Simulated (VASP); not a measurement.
# LiNbO₃: electron bands

LiNbO₃, trigonal, space group R3c (No. 161), with a = 5.064 Å and c = 13.675 Å. The plot shows bands computed with TB-mBJ in VASP (6 × 6 × 6 k-points). Dots are the computed points. Zero is the top of the valence band.

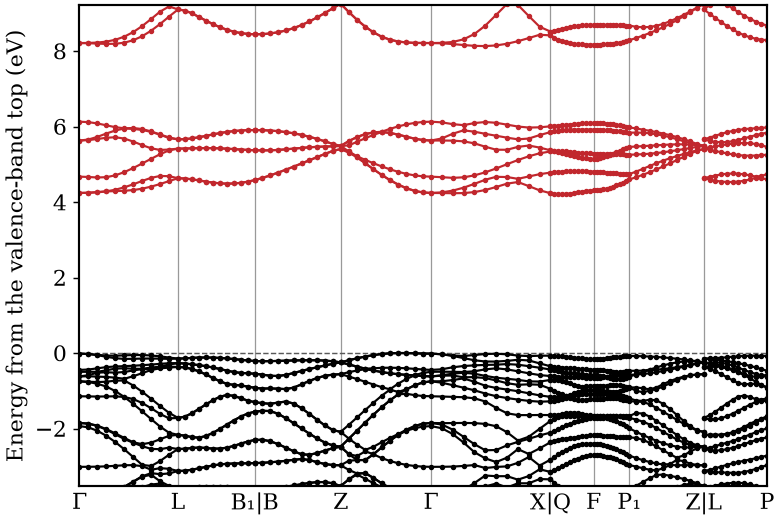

**Where on the path is the highest filled state?** Between Γ and Z (about 36 % of the way from Γ).

**Where is the bottom of the conduction band?** Between Q and F (about 27 % of the way from Q).

**Is the gap on this path direct, and how large is it?** Indirect, 4.21 eV; the smallest vertical gap is 4.26 eV.

Cost of the run (VASP, SCF and bands, TB-mBJ, LiNbO3, 10 atoms, k-mesh 6×6×6, cutoff 650 eV): 13 min of wall time on 8 MPI ranks of Intel Xeon Platinum 8259CL at 2.50GHz (Skylake/Cascade Lake), shared host.
